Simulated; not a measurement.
# Relaxation around Ge on the Si site in SiO₂

Ge on the Si site in SiO₂, a crystal with space group P3₁21: charge state +1, in a supercell of 72 atoms whose total spin moment was set to 1 μB. The atoms were relaxed with r²SCAN.

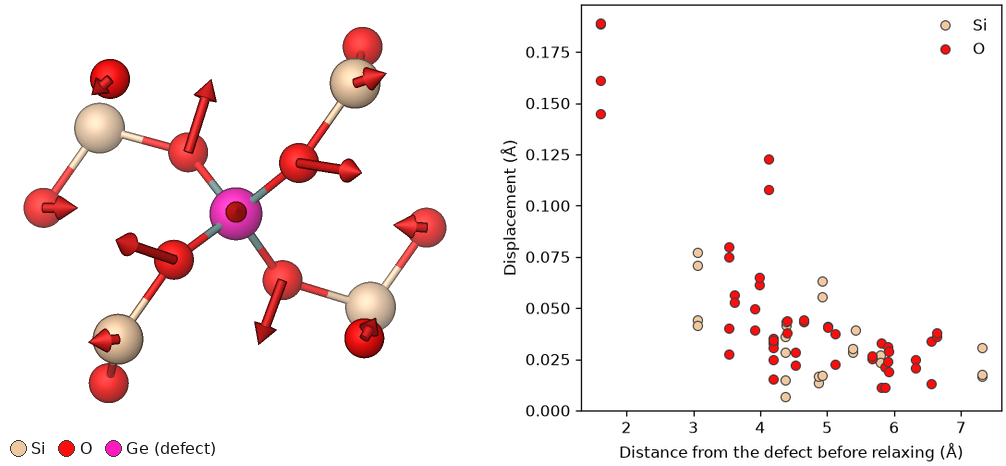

Left: the surroundings of the defect before relaxing, with arrows 8 times as long as the displacements. Right: how far each other atom moves.

The nearest neighbours of the Ge atom are four O. Their distance from it grows from 1.61 to 1.73 Å on average. The largest displacement of another atom is 0.19 Å; beyond 4.9 Å, half the shortest distance between a defect and its periodic image, no atom moves by more than 0.06 Å.

The run (relaxation of atoms, r2SCAN, spin-polarised, Si23GeO48, 72 atoms, charge +1, k-mesh 1×1×1, cutoff 500 eV) took 4.1 min on 8 threads of Arm Neoverse V2, shared host.
